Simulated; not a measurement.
# A failed many-body run on KLaMgWO6 (F-43m)

What is wrong with this input for KLaMgWO6 (F-43m)?

Main program and level: unnamed code; G0W0 on PBE, plane waves, PAW; PAW set soft_1.

### 1. Set-up

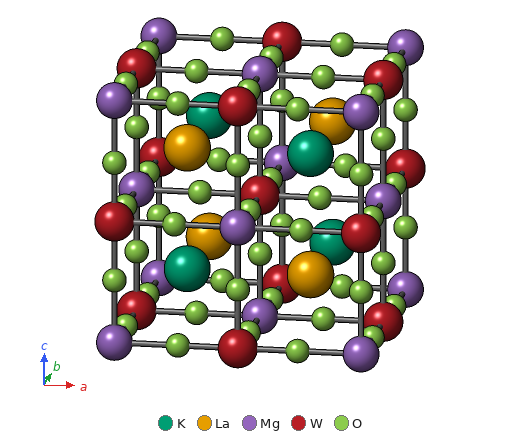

The cell as given, slightly off an axis (potassium teal, lanthanum orange, magnesium purple, tungsten red, oxygen green). This picture shows the conventional cell, with its axes. Some periodic images of atoms are drawn too.

As a file:

```cif
data_structure
_symmetry_space_group_name_H-M 'P 1'
_symmetry_Int_Tables_number 1
_cell_length_a 5.6518
_cell_length_b 5.6518
_cell_length_c 5.6518
_cell_angle_alpha 60.000
_cell_angle_beta 60.000
_cell_angle_gamma 60.000
_cell_volume 127.66
loop_
_atom_site_label
_atom_site_type_symbol
_atom_site_fract_x
_atom_site_fract_y
_atom_site_fract_z
_atom_site_occupancy
K1 K 0.75000 0.75000 0.75000 1
La2 La 0.25000 0.25000 0.25000 1
Mg3 Mg 0.00000 0.00000 0.00000 1
W4 W 0.50000 0.50000 0.50000 1
O5 O 0.74287 0.25713 0.25713 1
O6 O 0.25713 0.74287 0.74287 1
O7 O 0.74287 0.74287 0.25713 1
O8 O 0.25713 0.25713 0.74287 1
O9 O 0.25713 0.74287 0.25713 1
O10 O 0.74287 0.25713 0.74287 1
```

The cell and positions are those that the Materials Project relaxed with its own functionals (PBE, PBE+U or r2SCAN), kept fixed. Spin-orbit coupling is left out unless a step names it.

### 2. First try

input.yaml

```yaml
crystal:
  lattice:
    - [0.0, 3.99643456, 3.99643456]
    - [3.99643456, 0.0, 3.99643456]
    - [3.99643456, 3.99643456, 0.0]
  atoms:
    - { symbol: K, position: [0.75, 0.75, 0.75] }
    - { symbol: La, position: [0.25, 0.25, 0.25] }
    - { symbol: Mg, position: [0.0, 0.0, 0.0] }
    - { symbol: W, position: [0.5, 0.5, 0.5] }
    - { symbol: O, position: [0.74286857, 0.25713143, 0.25713143] }
    - { symbol: O, position: [0.25713143, 0.74286857, 0.74286857] }
    - { symbol: O, position: [0.74286857, 0.74286857, 0.25713143] }
    - { symbol: O, position: [0.25713143, 0.25713143, 0.74286857] }
    - { symbol: O, position: [0.25713143, 0.74286857, 0.25713143] }
    - { symbol: O, position: [0.74286857, 0.25713143, 0.74286857] }
kpoints:
  mp_grid: { grid: [2, 2, 2] }
hamiltonian:
  xc: pbe
  pseudopotentials: { kind: paw, paw: { folder: soft_1 } }
scf:
  occupations: { method: fermi_dirac, width: 1.0 }
gw:
  n_empty_bands: 134
  ecut_chi: 60
  qp_bands: [v3, c3]
  qp_kpoints: band_edges
  screening: { model: contour_deformation }
```

Launch:

```bash
$ dft run input.yaml --threads 2 --pin off --max-ram 92160MiB --backend cuda --events-out ev --progress --plain --runs-dir out --devices 1 --max-vram 13GiB
```

Numbers of over 12 decimals in the logs are rounded to 6 here.

The program printed:

```text
band count auto-derived: 70 (N_el = 80.0; filled up to band 40; 50 by the electrons, moments and atoms)
GPUs: using 1 of 1 available (devices: 1).
Engine: dft, x86_64-unknown-linux-gnu
Pseudopotentials: kind: paw
Pseudopotential: K, paw, valence charge 9, recommended cutoff 420 eV (normal), soft_1/K.paw
Pseudopotential: La, paw, valence charge 11, recommended cutoff 420 eV (normal), soft_1/La.paw
Pseudopotential: Mg, paw, valence charge 10, recommended cutoff 420 eV (normal), soft_1/Mg.paw
Pseudopotential: W, paw, valence charge 14, recommended cutoff 420 eV (normal), soft_1/W.paw
Pseudopotential: O, paw, valence charge 6, recommended cutoff 420 eV (normal), soft_1/O.paw
Functional definition: PBE
  parameter kappa = 0.804
  parameter beta = 0.066725
  exchange = pbe_x(kappa = kappa, mu = beta*pi^2/3)
  correlation = pbe_c(beta = beta)
device memory: the entry about to start is reckoned to put 2.4 GiB on a device that reports 50.0 GiB free (of which the cap on the GPU budget leaves the run 13.0 GiB)
GPU FFT provider: cuFFT
GPU libraries: cuBLAS 13.8.2, cuFFT 12.4.0, cuSOLVER 12.3.4
Crystal: 10 atoms, lattice volume = 127.658 Å³
Basis set: ecut = 420 eV, 2445 PW (Γ)
Bands: 70, of which v1, the nominal top of the filled ones, is band 40 counted from 1 (39 counted from 0)
Symmetry: 24 space group operations
Space group: F-43m (ITA 216), of the structure as read, at distance tolerance 5.0e-5 Å
k-points: 3 of 8
Non-local potential: K, projectors of the file, l = 0: 3, l = 1: 2, l = 2: 2
Non-local potential: La, projectors of the file, l = 0: 3, l = 1: 2, l = 2: 2, l = 3: 3
Non-local potential: Mg, projectors of the file, l = 0: 3, l = 1: 2, l = 2: 1
Non-local potential: W, projectors of the file, l = 0: 3, l = 1: 2, l = 2: 2, l = 3: 1
Non-local potential: O, projectors of the file, l = 0: 2, l = 1: 2, l = 2: 1
PAW form: soft (Blöchl's): semilocal exchange-correlation on the pseudo side does not see the compensation charge
PAW one-centre angular grid: K, 110 points (default); XC on 64 Gauss nodes
PAW one-centre angular grid: La, 590 points (default); XC on 64 Gauss nodes
PAW one-centre angular grid: Mg, 110 points (default); XC on 64 Gauss nodes
PAW one-centre angular grid: W, 590 points (default); XC on 64 Gauss nodes
PAW one-centre angular grid: O, 110 points (default); XC on 64 Gauss nodes
Initial density: superposition of atomic densities (chi_scale 0.1, normalization cell, long waves kept (reshape's long-wave potential 0.01 eV rms))
Initial wavefunctions: pseudopotential atomic-orbital guess
GPU buffer pool allocated for 64000 grid points (all kernels)
GPU transforms: local potential and band sums: pruned to the plane-wave sphere, on 40×40×40
Functional: x = pbe(κ = 0.804, μ = 0.219515), c = pbe(β = 0.066725)
SCF iter   1: F=—  HF=-23525.218885 eV  |F-HF|=—  |Δ(HF+E_count)|=         —  Δρ=2.31e-1  dr2=1.14e2  ethr=3.10e-3  ⟨swp⟩=8.3  Hψ=944  notcnv=0
preconditioner: auto → Kerker (q_TF=auto, 2.524 Å⁻¹)  [metal: Δε(μ)=1.737 eV  Ē_g=14.935 eV  σ=1.000 eV  W_gap=0.41  n_scr=26 (ndim 8)  ℏωp=25.5 eV  f_vac=0.000  D(μ)=5.46/eV (n_scr^D=58)]
SCF iter   2: F=—  HF=-23519.865259 eV  |F-HF|=—  |Δ(HF+E_count)|=    5.35e0  Δρ=1.29e-1  dr2=3.84e1  ethr=3.10e-3  ⟨swp⟩=2.3  Hψ=375  notcnv=0
preconditioner: auto → Resta (q_TF=auto, 2.524 Å⁻¹)  ε∞=3.8  [insulator: Δε(μ)=2.791 eV  Ē_g=15.119 eV  σ=1.000 eV  W_gap=0.60  n_scr=26 (ndim 8)  ℏωp=25.5 eV  f_vac=0.000  D(μ)=3.94/eV (n_scr^D=26)  ε∞_Penn≈3.8]
SCF iter   3: F=—  HF=-23516.800403 eV  |F-HF|=—  |Δ(HF+E_count)|=    3.06e0  Δρ=4.07e-2  dr2=2.97e0  ethr=3.10e-3  ⟨swp⟩=2.0  Hψ=387  notcnv=0
SCF iter   4: F=—  HF=-23516.597358 eV  |F-HF|=—  |Δ(HF+E_count)|=   2.03e-1  Δρ=2.63e-2  dr2=1.24e0  ethr=3.10e-3  ⟨swp⟩=1.0  Hψ=243  notcnv=0
SCF iter   5: F=—  HF=-23516.425164 eV  |F-HF|=—  |Δ(HF+E_count)|=   1.72e-1  Δρ=4.74e-3  dr2=4.25e-2  ethr=1.55e-3  ⟨swp⟩=1.0  Hψ=210  notcnv=0
SCF iter   6: F=—  HF=-23516.421594 eV  |F-HF|=—  |Δ(HF+E_count)|=   3.57e-3  Δρ=2.88e-3  dr2=1.47e-2  ethr=5.31e-5  ⟨swp⟩=1.0  Hψ=210  notcnv=0
SCF iter   7: F=—  HF=-23516.419392 eV  |F-HF|=—  |Δ(HF+E_count)|=   2.20e-3  Δρ=1.14e-3  dr2=2.31e-3  ethr=1.84e-5  ⟨swp⟩=1.0  Hψ=210  notcnv=0
SCF iter   8: F=—  HF=-23516.418995 eV  |F-HF|=—  |Δ(HF+E_count)|=   3.97e-4  Δρ=3.24e-4  dr2=1.89e-4  ethr=2.89e-6  ⟨swp⟩=1.0  Hψ=210  notcnv=0
SCF iter   9: F=—  HF=-23516.418963 eV  |F-HF|=—  |Δ(HF+E_count)|=   3.21e-5  Δρ=2.36e-5  dr2=9.20e-7  ethr=2.36e-7  ⟨swp⟩=2.0  Hψ=262  notcnv=0
SCF iter  10: F=-23516.418963 eV  HF=-23516.418963 eV  |F-HF|=6.74e-9  |Δ(HF+E_count)|=   7.06e-8  Δρ=4.62e-6  dr2=2.92e-8  ethr=1.25e-10  ⟨swp⟩=5.7  Hψ=717  notcnv=0
SCF 1 converged in 10 iterations: F = -23516.418963 eV  dr2 = 2.92e-8
[...]
device memory: the entry about to start is reckoned to put 3.0 GiB on a device that reports 50.0 GiB free (of which the cap on the GPU budget leaves the run 13.0 GiB)
NSCF: frozen V_eff on 3 k-points
[...]
device memory: the entry about to start is reckoned to put 2.6 GiB on a device that reports 50.0 GiB free (of which the cap on the GPU budget leaves the run 13.0 GiB)
NSCF: frozen V_eff on 3 k-points
SCF converged after 10 iterations
Free energy (F): -23516.418963 eV
Harris-Foulkes:  -23516.418963 eV  (|F-HF|=6.74e-9)
Internal energy: -23507.516521 eV  (E = F + TS)
E sigma→0 (E₀):  -23511.967742 eV
Entropy (-TS):   -8.902442 eV (-890.244 meV/atom)
Fermi energy:    10.714482 eV
--- Per-component energies (eV) ---
  E_band       = -577.918847
  E_kinetic    = 1942.454494
  E_local      = -5250.651708  (includes V_loc(G=0)·N_el)
  E_nonlocal   = 595.022626
  E_hartree    = 1915.492621
  E_xc         = -1000.634201
  E_vxc        = -1122.228007  (∫ρ·V_xc dr)
  E_paw        = -16059.194350  (= ΣΔE_a)
  E_vpaw       = -573.508495  (= ΣTr[D̂ρ^β])
  E_aug_tail   = 0.004763  (compensation charges beyond the density's cutoff)
  E_ewald      = -5650.010765
  E_smearing   = -8.902442  (= −TS)
  E_closure    = 0.000000  (closes the sum)
  Σ components = -23516.418963   (vs F -23516.418963, Δ=0.00e0)
--- Band table (eV) ---
  k-point 0: bands = [... 36 lower, 8.3943, 8.8491, 8.8491, 8.8491, 12.2035, 12.2035, 12.2035, 13.9293, ... 26 higher]
  k-point 1: bands = [... 36 lower, 8.0851, 8.2941, 8.2941, 8.5044, 12.6080, 12.6521, 12.6521, 14.4207, ... 26 higher]
  k-point 2: bands = [... 36 lower, 7.5423, 8.0962, 8.0962, 8.8032, 12.1306, 13.2566, 13.2566, 14.3901, ... 26 higher]
```

Elapsed: 3.5 s, on 1 × NVIDIA H100 80GB HBM3 (shared by 6 runs) with 2 threads of AMD EPYC 7R13 (Zen 3), shared host; peak memory 0.99 GiB.

Q: What is the fault?

The self-consistent loop converged; the step after it was not made.

The fault: smeared occupations of electronvolts. A wide smearing fills conduction states and empties valence ones, so the start is no longer the insulator.

### 3. A better input

Now the one-shot GW correction: screening in the RPA, then the self-energy of the levels asked for. This step takes PAW set soft_1 files.

Changes to input.yaml since step 2:

```diff
@@ -22,6 +22,6 @@
 scf:
-  occupations: { method: fermi_dirac, width: 1.0 }
+  occupations: { method: fixed }
 gw:
-  n_empty_bands: 134
-  ecut_chi: 60
+  n_empty_bands: 325
+  ecut_chi: 108
   qp_bands: [v3, c3]
```

The program printed:

```text
GPUs: using 1 of 1 available (devices: 1).
[...]
GPU FFT provider: cuFFT
GPU libraries: cuBLAS 13.8.2, cuFFT 12.4.0, cuSOLVER 12.3.4
Crystal: 10 atoms, lattice volume = 127.658 Å³
Basis set: ecut = 420 eV, 2445 PW (Γ)
Bands: 50, of which v1, the nominal top of the filled ones, is band 40 counted from 1 (39 counted from 0)
[... 1 set-up line as in the run before ...]
[...]
k-points: 3 of 8
[...]
GPU buffer pool allocated for 64000 grid points (all kernels)
[...]
SCF iter   1: F=—  HF=-23517.504607 eV  |F-HF|=—  |Δ(HF+E_count)|=         —  Δρ=8.32e-2  dr2=1.74e1  ethr=3.10e-3  ⟨swp⟩=4.0  Hψ=520  notcnv=0  defer=9
[...]
SCF iter  10: F=-23513.289404 eV  HF=-23513.289404 eV  |F-HF|=7.15e-9  |Δ(HF+E_count)|=   3.62e-8  Δρ=3.05e-6  dr2=1.83e-8  ethr=1.25e-10  ⟨swp⟩=9.0  Hψ=562  notcnv=0
SCF 1 converged in 10 iterations: F = -23513.289404 eV  dr2 = 1.83e-8
[...]
1    38      8.5787   -25.7171     4.8607   -20.4152  0.7219     8.1331     8.1375  root
     1    39      8.5787   -25.7171     4.8607   -20.4152  0.7219     8.1331     8.1375  root
     1    40      8.8337   -25.8364     5.0273   -20.3717  0.7169     8.3920     8.3964  root
     1    41     12.0557   -17.7900    -7.4258   -27.5607  0.7095    14.7102    14.4006  root ?
     1    42     12.1470   -17.5223    -7.5214   -27.3973  0.7094    14.8049    14.5007  root ?
     1    43     12.1470   -17.5223    -7.5214   -27.3973  0.7094    14.8049    14.5007  root ?
     2    38      8.3844   -25.9260     4.9332   -20.5171  0.7223     7.9034     7.9087  root
     2    39      8.3844   -25.9260     4.9332   -20.5171  0.7223     7.9034     7.9087  root
     2    40      9.1113   -25.9242     4.8206   -20.7169  0.7233     8.7215     8.7246  root
     2    41     11.6426   -15.2165    -5.6290   -22.4503  0.7534    13.3137    13.2474  root
     2    42     12.2982   -20.3054   -10.9252   -34.3534  0.6546    16.2205    15.4211  root ?
     2    43     12.3066   -20.3482   -10.5981   -34.0407  0.6581    16.1515    15.4010  root ?
[key lines of the parts left out:]
SCF converged after 10 iterations
Free energy (F): -23513.289404 eV
Fermi energy:    9.154347 eV
```

It took 10 s on 1 × NVIDIA H100 80GB HBM3 (shared by 6 runs) with 2 threads; peak memory 1.2 GiB.

Numbers from this step:

* bands summed: 365
* RPA ε∞ on this mesh (eigenvalues): 5.481, 5.481, 5.481
* plane waves in the screening matrix: 331
* q-points in the mesh: 8
* G0W0 gap on the mesh: 4.265 eV
* k of the valence top: 0, 0, 0
* k of the conduction bottom: 0, 0, 0
* starting gap on the mesh: 2.488 eV
* Z at the valence top: 0.7224
* Z at the conduction bottom: 0.7644
* least direct G0W0 gap on the computed points: 4.265 eV

The gap on the mesh goes from 2.49 eV to 4.27 eV, a correction of +1.78 eV, though a band edge has moved to another state.

### 4. What came out

```json
{
  "first try": "the many-body step was refused after 3.5 s",
  "better run": "G0W0 gap on the mesh 4.27 eV (2×2×2 mesh, 325 empty bands, screening to 108 eV, PAW set soft_1 files)"
}
```

The second run differs in: empty bands, screening cutoff (eV) and smearing (eV). Bands and cutoff are finite, so the gap is not at the basis limit. The miss can reach some tenths of an eV and take either sign; the mesh is an error of its own. The 2×2×2 mesh is coarse for this cell (its supercell is 11 Å along the shortest edge). The RPA ε∞ on it, from the PBE start, is 5.48; such meshes misread the long-range screening, most where the gap is narrow. Empty 4f levels lie among the conduction bands. Their place in the start is unsure; it enters the screening, and the edge itself where they lie low. The many-body steps are scalar-relativistic: spin-orbit coupling is not in them.

[Paths, hosts, dates, memory and timing lines, banners, echoed tables and standing remarks are left out of the program output.]

[Logs are printed without paths, hosts, clocks, repeated set-up lines and the standing remarks that a program may print on its own settings, such as how far it seeks lower states.]

[Runs of the session that timed out or met a known fault of the program may be left out.]

[Cells called generated may have been cut or substituted from an entry of the Crystallography Open Database or the Materials Project.]

[Hosts, paths, dates, database ids (printed as entryN), source tags and the programs' standing remarks are cut or masked in the printed files.]
